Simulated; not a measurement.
# C₃H₅FSi: one molecule under many settings

Aim: run C₃H₅FSi under a spread of inputs, and see what each costs and gives.

Computed with an electronic-structure code, Gaussian basis. Level: the settings change from run to run.

## 1. The geometry

An earlier PBE0-D4 in a triple-zeta def2 set relaxation fixed the geometry.

SMILES `C#CC(F)[SiH3]`, 10 atoms, charge 0, spin multiplicity 1.

Atoms are counted from 1 here; the program's logs count them from 0.

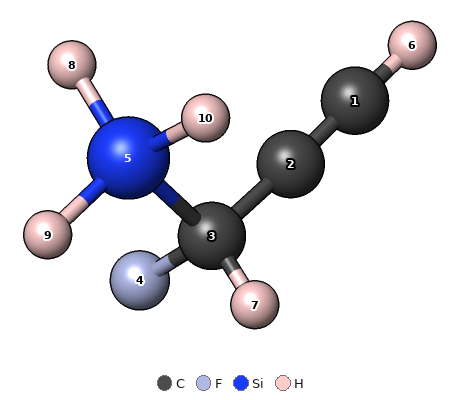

The geometry (carbon dark grey, fluorine light blue, silicon blue, hydrogen pink); atoms are numbered from 1 in the order of the file.

## 2. wB97X/aug-cc-pVDZ

This run has charge +1, multiplicity 2, density fitting with cc-pVTZ-jkfit.

File in.yaml:

```yaml
crystal:
  periodic: [false, false, false]
  atoms:
    - {symbol: C, position_ang: [-1.752955, 1.170577, -1.068256]}
    - {symbol: C, position_ang: [-0.893040, 0.355271, -0.873569]}
    - {symbol: C, position_ang: [0.163210, -0.585022, -0.576858]}
    - {symbol: F, position_ang: [-0.323729, -1.892664, -0.542945]}
    - {symbol: Si, position_ang: [0.968199, -0.186040, 1.113120]}
    - {symbol: H, position_ang: [-2.518694, 1.886545, -1.253318]}
    - {symbol: H, position_ang: [0.925338, -0.543840, -1.364276]}
    - {symbol: H, position_ang: [-0.075859, -0.234078, 2.163068]}
    - {symbol: H, position_ang: [2.026230, -1.192405, 1.379522]}
    - {symbol: H, position_ang: [1.564299, 1.170356, 1.026411]}
basis:
  gaussian: {orbitals: aug-cc-pVDZ, fitting: {mean_field: cc-pVTZ-jkfit}}
total_charge: 1
magnetization: {spin_polarized: true, initial_magnetization: 1}
hamiltonian: {xc: {name: wB97X}}
output: {forces: true}
```

Run with:

```
$ dft run in.yaml --threads 4 --pin off --events-out ev --progress --plain --max-ram 10444MiB
```

Output, shortened:

```text
Functional definition: wB97X
  name "wB97X"
  cite "Chai & Head-Gordon, J. Chem. Phys. 128, 084106 (2008) doi:10.1063/1.2834918"
  cite "Becke, J. Chem. Phys. 107, 8554 (1997) doi:10.1063/1.475007"
[...]
  # The coefficients of nought are those of the uniform gas.
[...]
      + exact_x_lr(omega)
[...]
      + integral(e_c_pw_opposite_spin*poly(b97_u_opposite, 1, cos1, cos2, cos3, cos4))
587 factors; integrals over basis functions are off by at most 2.6e-1 eV
587 factors; integrals over basis functions are off by at most 2.7e-3 eV
[...]
mean field -13773.19546799 eV, -506.1555976416 hartree, gradient 3.2e-5 eV, S^2 0.762600; 2 other end points of the search recorded, 0 dependent functions left out
[...]
reference -13773.19541872 eV, -506.1555958306 hartree; 23, 22 occupied and 141, 142 virtual orbitals, 587 factors
Total energy: -13773.19541872 eV, -506.1555958306 hartree
Atom 0 at    -1.752955     1.170577    -1.068256 Å, force    -2.471821     2.368323    -0.485955 eV/Å
Atom 1 at    -0.893040     0.355271    -0.873569 Å, force     3.978743    -3.578748     1.180598 eV/Å
Atom 2 at     0.163210    -0.585022    -0.576858 Å, force    -2.864402    -0.829758    -2.340341 eV/Å
Atom 3 at    -0.323729    -1.892664    -0.542945 Å, force     0.387056     0.984866     0.319862 eV/Å
Atom 4 at     0.968199    -0.186040     1.113120 Å, force     1.238715     0.604654     2.390745 eV/Å
Atom 5 at    -2.518694     1.886545    -1.253318 Å, force    -0.463838     0.425432    -0.138606 eV/Å
Atom 6 at     0.925338    -0.543840    -1.364276 Å, force     0.722680     0.221414     0.047397 eV/Å
Atom 7 at    -0.075859    -0.234078     2.163068 Å, force    -0.292595    -0.062592    -0.222384 eV/Å
Atom 8 at     2.026230    -1.192405     1.379522 Å, force    -0.103840    -0.217844    -0.412027 eV/Å
Atom 9 at     1.564299     1.170356     1.026411 Å, force    -0.130699     0.084252    -0.339290 eV/Å
Dipole moment:    -0.303738     0.842238    -0.329589 e Å
```

Run time: 13 s. Hardware: 4 threads of Arm Neoverse V1, shared host; peak memory 0.63 GiB.

Largest force 5.480 eV/Å, ⟨S²⟩ 0.763.

## 3. RPBE/def2-SVPD

Set apart from the defaults: finite nuclei, D3(BJ) dispersion.

in.yaml, as its differences from that of step 2:

```diff
@@ -14,6 +14,4 @@
 basis:
-  gaussian: {orbitals: aug-cc-pVDZ, fitting: {mean_field: cc-pVTZ-jkfit}}
-total_charge: 1
-magnetization: {spin_polarized: true, initial_magnetization: 1}
-hamiltonian: {xc: {name: wB97X}}
+  gaussian: {orbitals: def2-SVPD, nuclear_model: gaussian}
+hamiltonian: {xc: {name: RPBE}, dispersion: d3bj}
 output: {forces: true}
```

Launched as before.

Output, shortened:

```text
Functional definition: RPBE
  name "RPBE"
  cite "Hammer, Hansen & Nørskov, Phys. Rev. B 59, 7413 (1999) doi:10.1103/PhysRevB.59.7413"
  cite "Perdew, Burke & Ernzerhof, Phys. Rev. Lett. 77, 3865 (1996) doi:10.1103/PhysRevLett.77.3865"
[...]
1240 factors; their error is unknown
[...]
mean field -13777.05308537 eV, -506.2973624654 hartree, gradient 1.9e-5 eV, S^2 0.000000; 0 other end points of the search recorded, 0 dependent functions left out
[...]
reference -13777.05313394 eV, -506.2973642502 hartree; 23, 23 occupied and 124, 124 virtual orbitals, 1240 factors
Total energy: -13778.14884226 eV, -506.3376307882 hartree
Atom 0 at    -1.752955     1.170577    -1.068256 Å, force    -1.416201     1.363324    -0.294324 eV/Å
Atom 1 at    -0.893040     0.355271    -0.873569 Å, force     1.554280    -1.400365     0.352330 eV/Å
Atom 2 at     0.163210    -0.585022    -0.576858 Å, force     0.074397     0.482138     0.086758 eV/Å
Atom 3 at    -0.323729    -1.892664    -0.542945 Å, force    -0.314986    -0.961432     0.041065 eV/Å
Atom 4 at     0.968199    -0.186040     1.113120 Å, force     0.012590     0.025987     0.016575 eV/Å
Atom 5 at    -2.518694     1.886545    -1.253318 Å, force    -0.416553     0.381041    -0.105201 eV/Å
Atom 6 at     0.925338    -0.543840    -1.364276 Å, force     0.388597     0.040344    -0.335400 eV/Å
Atom 7 at    -0.075859    -0.234078     2.163068 Å, force    -0.214430    -0.006077     0.200334 eV/Å
Atom 8 at     2.026230    -1.192405     1.379522 Å, force     0.214423    -0.197570     0.054680 eV/Å
Atom 9 at     1.564299     1.170356     1.026411 Å, force     0.117884     0.272608    -0.016817 eV/Å
Dipole moment:     0.125960     0.312831     0.000691 e Å
```

Run time: 1.4 s. Hardware: 4 threads of Arm Neoverse V1, shared host.

Largest force 2.122 eV/Å, dipole 1.62 D.

## 4. LC-wPBE/pcseg-2

Options: charge +1, multiplicity 2, a grid of angular degree 23, the search for lower states set to full.

in.yaml, as its differences from that of step 3:

```diff
@@ -14,4 +14,6 @@
 basis:
-  gaussian: {orbitals: def2-SVPD, nuclear_model: gaussian}
-hamiltonian: {xc: {name: RPBE}, dispersion: d3bj}
-output: {forces: true}
+  gaussian: {orbitals: pcseg-2, final_grid: {core_spheres: 8, valence_spheres: 7, degree: 23}}
+total_charge: 1
+magnetization: {spin_polarized: true, initial_magnetization: 1}
+hamiltonian: {xc: {name: LC-wPBE}}
+scf: {lower_state_search: full}
```

Same command.

Output, shortened:

```text
Functional definition: LC-wPBE
  name "LC-wPBE"
  cite "Vydrov & Scuseria, J. Chem. Phys. 125, 234109 (2006) doi:10.1063/1.2409292"
  cite "Heyd & Scuseria, J. Chem. Phys. 120, 7274 (2004) doi:10.1063/1.1668634"
  cite "Ernzerhof & Perdew, J. Chem. Phys. 109, 3313 (1998) doi:10.1063/1.476928"
  cite "Perdew, Burke & Ernzerhof, Phys. Rev. Lett. 77, 3865 (1996) doi:10.1103/PhysRevLett.77.3865"
  parent pbe
[...]
1153 factors; their error is unknown
373 factors; integrals over basis functions are off by at most 2.7e-5 eV
[...]
mean field -13770.63639324 eV, -506.0615533788 hartree, gradient 4.8e-5 eV, S^2 0.766793; 7 other end points of the search recorded, 0 dependent functions left out
reference -13770.63639324 eV, -506.0615533791 hartree; 23, 22 occupied and 201, 202 virtual orbitals, 1153 factors
Total energy: -13770.63639324 eV, -506.0615533791 hartree
```

Run time: 14 s. Hardware: 4 threads of Arm Neoverse V1, shared host; peak memory 0.84 GiB.

⟨S²⟩ 0.767.

## 5. wB97X/def2-TZVP

Options: finite nuclei.

in.yaml, as its differences from that of step 4:

```diff
@@ -14,6 +14,3 @@
 basis:
-  gaussian: {orbitals: pcseg-2, final_grid: {core_spheres: 8, valence_spheres: 7, degree: 23}}
-total_charge: 1
-magnetization: {spin_polarized: true, initial_magnetization: 1}
-hamiltonian: {xc: {name: LC-wPBE}}
-scf: {lower_state_search: full}
+  gaussian: {orbitals: def2-TZVP, nuclear_model: gaussian}
+hamiltonian: {xc: {name: wB97X}}
```

Same command.

Output, shortened:

```text
Functional definition: wB97X
  name "wB97X"
  cite "Chai & Head-Gordon, J. Chem. Phys. 128, 084106 (2008) doi:10.1063/1.2834918"
  cite "Becke, J. Chem. Phys. 107, 8554 (1997) doi:10.1063/1.475007"
[...]
  # The coefficients of nought are those of the uniform gas.
[...]
      + exact_x_lr(omega)
[...]
      + integral(e_c_pw_opposite_spin*poly(b97_u_opposite, 1, cos1, cos2, cos3, cos4))
1168 factors; their error is unknown
301 factors; integrals over basis functions are off by at most 1.3e-5 eV
[...]
mean field -13785.39121547 eV, -506.6037830947 hartree, gradient 6.6e-5 eV, S^2 0.000000; 0 other end points of the search recorded, 0 dependent functions left out
reference -13785.39117940 eV, -506.6037817692 hartree; 23, 23 occupied and 168, 168 virtual orbitals, 1168 factors
Total energy: -13785.39117940 eV, -506.6037817692 hartree
```

Run time: 5 s. Hardware: 4 threads of Arm Neoverse V1, shared host.

## 6. B3LYP5/def2-TZVPD

Options: multiplicity 3, high accuracy.

in.yaml, as its differences from that of step 5:

```diff
@@ -14,3 +14,5 @@
 basis:
-  gaussian: {orbitals: def2-TZVP, nuclear_model: gaussian}
-hamiltonian: {xc: {name: wB97X}}
+  gaussian: {orbitals: def2-TZVPD}
+magnetization: {spin_polarized: true, initial_magnetization: 2}
+hamiltonian: {xc: {name: B3LYP5}}
+accuracy: high
```

Same command.

Output, shortened:

```text
Functional definition: B3LYP5
  name "B3LYP5"
  cite "Stephens, Devlin, Chabalowski & Frisch, J. Phys. Chem. 98, 11623 (1994) doi:10.1021/j100096a001"
  cite "Becke, Phys. Rev. A 38, 3098 (1988) doi:10.1103/PhysRevA.38.3098"
  cite "Lee, Yang & Parr, Phys. Rev. B 37, 785 (1988) doi:10.1103/PhysRevB.37.785"
  cite "Vosko, Wilk & Nusair, Can. J. Phys. 58, 1200 (1980) doi:10.1139/p80-159"
[...]
3896 factors; integrals over basis functions are off by at most 4.0e-9 eV
[...]
mean field -13778.03659632 eV, -506.3335058261 hartree, gradient 7.6e-8 eV, S^2 2.006313; 4 other end points of the search recorded, 0 dependent functions left out
reference -13778.03664352 eV, -506.3335075606 hartree; 24, 22 occupied and 215, 217 virtual orbitals, 3896 factors
Total energy: -13778.03664352 eV, -506.3335075606 hartree
```

Wall time 45 s (4 threads of Arm Neoverse V1, shared host); peak memory 1.6 GiB.

⟨S²⟩ 2.006.

## 7. rPW86-PBE/pcseg-2

Set apart from the defaults: unrestricted orbitals, atoms shaken by 0.15 Å, finite nuclei, rVV10 dispersion.

File in.yaml:

```yaml
crystal:
  periodic: [false, false, false]
  atoms:
    - {symbol: C, position_ang: [-1.742693, 1.266718, -0.980967]}
    - {symbol: C, position_ang: [-1.096494, 0.500541, -1.004606]}
    - {symbol: C, position_ang: [0.096999, -0.303787, -0.758411]}
    - {symbol: F, position_ang: [-0.519072, -2.078094, -0.527491]}
    - {symbol: Si, position_ang: [1.058140, 0.014816, 1.109876]}
    - {symbol: H, position_ang: [-2.340405, 1.839434, -1.226517]}
    - {symbol: H, position_ang: [0.649294, -0.665048, -1.431019]}
    - {symbol: H, position_ang: [-0.110779, -0.126766, 2.279378]}
    - {symbol: H, position_ang: [2.209004, -0.964915, 1.278248]}
    - {symbol: H, position_ang: [1.704117, 1.487309, 1.186282]}
basis:
  gaussian: {orbitals: pcseg-2, nuclear_model: gaussian}
magnetization: {spin_polarized: true, initial_magnetization: 0}
hamiltonian: {xc: {name: rPW86-PBE}, dispersion: rvv10}
```

Launched as before.

Output, shortened:

```text
Functional definition: rPW86-PBE+rVV10
  name "rPW86-PBE+rVV10"
  cite "Murray, Lee & Langreth, J. Chem. Theory Comput. 5, 2754 (2009) doi:10.1021/ct900365q"
  cite "Perdew, Burke & Ernzerhof, Phys. Rev. Lett. 77, 3865 (1996) doi:10.1103/PhysRevLett.77.3865"
  cite "Vydrov & Van Voorhis, J. Chem. Phys. 133, 244103 (2010) doi:10.1063/1.3521275"
  cite "Sabatini, Gorni & de Gironcoli, Phys. Rev. B 87, 041108(R) (2013) doi:10.1103/PhysRevB.87.041108"
  parent "pbe"
[...]
1153 factors; their error is unknown
[...]
mean field -13795.74211842 eV, -506.9841717623 hartree, gradient 5.4e-5 eV, S^2 0.000000; 0 other end points of the search recorded, 0 dependent functions left out
reference -13795.74225358 eV, -506.9841767291 hartree; 23, 23 occupied and 201, 201 virtual orbitals, 1153 factors
Total energy: -13795.74225358 eV, -506.9841767291 hartree
```

Wall time 8 s (4 threads of Arm Neoverse V1, shared host).

⟨S²⟩ 0.000.

## 8. B97/x2c-TZVPPall

File in.yaml:

```yaml
crystal:
  periodic: [false, false, false]
  atoms:
    - {symbol: C, position_ang: [-1.752955, 1.170577, -1.068256]}
    - {symbol: C, position_ang: [-0.893040, 0.355271, -0.873569]}
    - {symbol: C, position_ang: [0.163210, -0.585022, -0.576858]}
    - {symbol: F, position_ang: [-0.323729, -1.892664, -0.542945]}
    - {symbol: Si, position_ang: [0.968199, -0.186040, 1.113120]}
    - {symbol: H, position_ang: [-2.518694, 1.886545, -1.253318]}
    - {symbol: H, position_ang: [0.925338, -0.543840, -1.364276]}
    - {symbol: H, position_ang: [-0.075859, -0.234078, 2.163068]}
    - {symbol: H, position_ang: [2.026230, -1.192405, 1.379522]}
    - {symbol: H, position_ang: [1.564299, 1.170356, 1.026411]}
basis:
  gaussian: {orbitals: x2c-TZVPPall}
hamiltonian: {xc: {name: B97}}
output: {forces: true}
```

The command is unchanged.

Output, shortened:

```text
Functional definition: B97
  name "B97"
  cite "Becke, J. Chem. Phys. 107, 8554 (1997) doi:10.1063/1.475007"
[...]
      + integral(e_c_pw_opposite_spin*poly(b97_u_opposite, cos0, cos1, cos2))
1293 factors; their error is unknown
[...]
mean field -13804.18295308 eV, -507.2943667143 hartree, gradient 3.1e-5 eV, S^2 0.000000; 0 other end points of the search recorded, 0 dependent functions left out
[...]
reference -13804.18298041 eV, -507.2943677186 hartree; 23, 23 occupied and 213, 213 virtual orbitals, 1293 factors
Total energy: -13804.18298041 eV, -507.2943677186 hartree
Relativity: scalar
Atom 0 at    -1.752955     1.170577    -1.068256 Å, force    -0.286394     0.271305    -0.064833 eV/Å
Atom 1 at    -0.893040     0.355271    -0.873569 Å, force     0.038528    -0.052500    -0.036578 eV/Å
Atom 2 at     0.163210    -0.585022    -0.576858 Å, force     0.230232     0.141477    -0.038394 eV/Å
Atom 3 at    -0.323729    -1.892664    -0.542945 Å, force    -0.117504    -0.355080    -0.005080 eV/Å
Atom 4 at     0.968199    -0.186040     1.113120 Å, force     0.097731     0.028120     0.164875 eV/Å
Atom 5 at    -2.518694     1.886545    -1.253318 Å, force     0.020110    -0.021290     0.002946 eV/Å
Atom 6 at     0.925338    -0.543840    -1.364276 Å, force     0.013554    -0.009011    -0.023703 eV/Å
Atom 7 at    -0.075859    -0.234078     2.163068 Å, force     0.030616     0.001857    -0.015478 eV/Å
Atom 8 at     2.026230    -1.192405     1.379522 Å, force    -0.019378     0.025160     0.003474 eV/Å
Atom 9 at     1.564299     1.170356     1.026411 Å, force    -0.007494    -0.030037     0.012770 eV/Å
Dipole moment:     0.136727     0.307422     0.007081 e Å
```

Wall time 6 s (4 threads of Arm Neoverse V1, shared host); peak memory 0.65 GiB.

Largest force 0.400 eV/Å, dipole 1.62 D.

## 9. PBEsol/pcseg-2

Set apart from the defaults: unrestricted orbitals, atoms shaken by 0.08 Å.

File in.yaml:

```yaml
crystal:
  periodic: [false, false, false]
  atoms:
    - {symbol: C, position_ang: [-1.815503, 1.111597, -0.997414]}
    - {symbol: C, position_ang: [-0.940522, 0.417511, -0.934709]}
    - {symbol: C, position_ang: [0.189363, -0.435684, -0.606713]}
    - {symbol: F, position_ang: [-0.256246, -1.838369, -0.526735]}
    - {symbol: Si, position_ang: [0.919112, -0.178336, 1.168356]}
    - {symbol: H, position_ang: [-2.445016, 1.873189, -1.268818]}
    - {symbol: H, position_ang: [0.844430, -0.558773, -1.338291]}
    - {symbol: H, position_ang: [-0.063930, -0.217246, 2.239709]}
    - {symbol: H, position_ang: [2.189019, -1.247265, 1.372023]}
    - {symbol: H, position_ang: [1.508595, 1.158022, 1.019008]}
basis:
  gaussian: {orbitals: pcseg-2}
magnetization: {spin_polarized: true, initial_magnetization: 0}
hamiltonian: {xc: {name: PBEsol}}
output: {forces: true}
```

The command is unchanged.

Output, shortened:

```text
Functional definition: PBEsol
  name "PBEsol"
  cite "Perdew et al., Phys. Rev. Lett. 100, 136406 (2008) doi:10.1103/PhysRevLett.100.136406"
  cite "Perdew, Burke & Ernzerhof, Phys. Rev. Lett. 77, 3865 (1996) doi:10.1103/PhysRevLett.77.3865"
  parent pbesol
[...]
1153 factors; their error is unknown
[...]
mean field -13738.39284932 eV, -504.8766249952 hartree, gradient 7.8e-6 eV, S^2 0.000000; 0 other end points of the search recorded, 0 dependent functions left out
[...]
reference -13738.39290474 eV, -504.8766270321 hartree; 23, 23 occupied and 201, 201 virtual orbitals, 1153 factors
Total energy: -13738.39290474 eV, -504.8766270321 hartree
Atom 0 at    -1.815503     1.111597    -0.997414 Å, force    -7.835570     6.567857    -0.933888 eV/Å
Atom 1 at    -0.940522     0.417511    -0.934709 Å, force    10.039620    -7.999093     1.580723 eV/Å
Atom 2 at     0.189363    -0.435684    -0.606713 Å, force    -3.967093    -1.232418     3.688231 eV/Å
Atom 3 at    -0.256246    -1.838369    -0.526735 Å, force    -0.292751     0.422098     0.084247 eV/Å
Atom 4 at     0.919112    -0.178336     1.168356 Å, force     2.141209    -1.061655    -1.122655 eV/Å
Atom 5 at    -2.445016     1.873189    -1.268818 Å, force    -1.695624     1.367508    -0.286820 eV/Å
Atom 6 at     0.844430    -0.558773    -1.338291 Å, force     3.576411     0.307943    -3.470918 eV/Å
Atom 7 at    -0.063930    -0.217246     2.239709 Å, force    -0.536774    -0.152154     0.369594 eV/Å
Atom 8 at     2.189019    -1.247265     1.372023 Å, force    -1.693390     1.223871    -0.199809 eV/Å
Atom 9 at     1.508595     1.158022     1.019008 Å, force     0.263962     0.556044     0.291296 eV/Å
Dipole moment:     0.079574     0.382202     0.024810 e Å
```

Wall time 3.2 s (4 threads of Arm Neoverse V1, shared host).

Largest force 12.934 eV/Å, dipole 1.88 D, ⟨S²⟩ 0.000.

## 10. SVWN5/def2-TZVPP

Set apart from the defaults: a grid of angular degree 11.

File in.yaml:

```yaml
crystal:
  periodic: [false, false, false]
  atoms:
    - {symbol: C, position_ang: [-1.752955, 1.170577, -1.068256]}
    - {symbol: C, position_ang: [-0.893040, 0.355271, -0.873569]}
    - {symbol: C, position_ang: [0.163210, -0.585022, -0.576858]}
    - {symbol: F, position_ang: [-0.323729, -1.892664, -0.542945]}
    - {symbol: Si, position_ang: [0.968199, -0.186040, 1.113120]}
    - {symbol: H, position_ang: [-2.518694, 1.886545, -1.253318]}
    - {symbol: H, position_ang: [0.925338, -0.543840, -1.364276]}
    - {symbol: H, position_ang: [-0.075859, -0.234078, 2.163068]}
    - {symbol: H, position_ang: [2.026230, -1.192405, 1.379522]}
    - {symbol: H, position_ang: [1.564299, 1.170356, 1.026411]}
basis:
  gaussian: {orbitals: def2-TZVPP, final_grid: {core_spheres: 5, valence_spheres: 4, degree: 11}}
hamiltonian: {xc: {name: SVWN5}}
output: {forces: true}
```

Same command.

Output, shortened:

```text
Functional definition: SVWN5
  name "SVWN5"
  cite "Dirac, Proc. Camb. Phil. Soc. 26, 376 (1930) doi:10.1017/S0305004100016108"
  cite "Slater, Phys. Rev. 81, 385 (1951) doi:10.1103/PhysRev.81.385"
  cite "Vosko, Wilk & Nusair, Can. J. Phys. 58, 1200 (1980) doi:10.1139/p80-159"
[...]
1279 factors; their error is unknown
[...]
mean field -13708.57006941 eV, -503.7806580481 hartree, gradient 4.9e-5 eV, S^2 0.000000; 0 other end points of the search recorded, 0 dependent functions left out
[...]
reference -13708.57010381 eV, -503.7806593124 hartree; 23, 23 occupied and 213, 213 virtual orbitals, 1279 factors
Total energy: -13708.57010381 eV, -503.7806593124 hartree
Atom 0 at    -1.752955     1.170577    -1.068256 Å, force    -0.178199     0.212405    -0.082672 eV/Å
Atom 1 at    -0.893040     0.355271    -0.873569 Å, force     0.807891    -0.710965     0.293843 eV/Å
Atom 2 at     0.163210    -0.585022    -0.576858 Å, force    -0.597370     0.035850     0.348360 eV/Å
Atom 3 at    -0.323729    -1.892664    -0.542945 Å, force     0.021787     0.136075     0.001068 eV/Å
Atom 4 at     0.968199    -0.186040     1.113120 Å, force    -0.166433    -0.071470    -0.382652 eV/Å
Atom 5 at    -2.518694     1.886545    -1.253318 Å, force    -0.288422     0.245036    -0.075903 eV/Å
Atom 6 at     0.925338    -0.543840    -1.364276 Å, force     0.315637     0.104209    -0.251933 eV/Å
Atom 7 at    -0.075859    -0.234078     2.163068 Å, force    -0.103060    -0.001889     0.123691 eV/Å
Atom 8 at     2.026230    -1.192405     1.379522 Å, force     0.118919    -0.105547     0.036821 eV/Å
Atom 9 at     1.564299     1.170356     1.026411 Å, force     0.069249     0.156297    -0.010623 eV/Å
Dipole moment:     0.137795     0.307382     0.008600 e Å
```

Wall time 1.1 s (4 threads of Arm Neoverse V1, shared host).

Largest force 1.116 eV/Å, dipole 1.62 D.

## 11. The runs in one table

```tsv
level	charge	multiplicity	geometry	functions	energy (eV)	time
wB97X/aug-cc-pVDZ	1	2	relaxed	164	-13773.195	13 s
RPBE/def2-SVPD	0	1	relaxed	147	-13778.149	1.4 s
LC-wPBE/pcseg-2	1	2	relaxed	224	-13770.636	14 s
wB97X/def2-TZVP	0	1	relaxed	191	-13785.391	5 s
B3LYP5/def2-TZVPD	0	3	relaxed	239	-13778.037	45 s
rPW86-PBE/pcseg-2	0	1	shaken	224	-13795.742	8 s
B97/x2c-TZVPPall	0	1	relaxed	236	-13804.183	6 s
PBEsol/pcseg-2	0	1	shaken	224	-13738.393	3.2 s
SVWN5/def2-TZVPP	0	1	relaxed	236	-13708.570	1.1 s
```

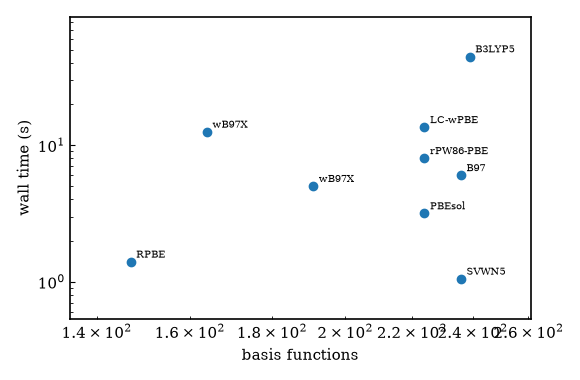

Wall time against the number of basis functions (shared host).

## 12. Results

```
                                         quantity                    value
                                             runs                        9
                                         quickest  SVWN5/def2-TZVPP, 1.1 s
                                          slowest  B3LYP5/def2-TZVPD, 45 s
spread of total energies, same state and geometry                  95.6 eV
                  dipole, same state and geometry           1.62 to 1.62 D
```

What this shows: Run time spans a factor of 42, from SVWN5/def2-TZVPP to B3LYP5/def2-TZVPD. The jobs differ in tasks and options as well as level. The totals spread over 96 eV; they can't be compared across methods or bases. Some of these runs are scalar-relativistic and others not, which shifts the totals of all-electron atoms past neon by several eV an atom and more; core potentials, where a basis has them, take the core out of the total altogether. At the PBE0-D4/def2-TZVP geometry and in the same state, the sound runs without point charges leave forces up to 2.12 eV/Å (RPBE/def2-SVPD), against 12.9 eV/Å where the atoms were moved. At that geometry and state the dipole changes by 0 % between the lowest and highest value.
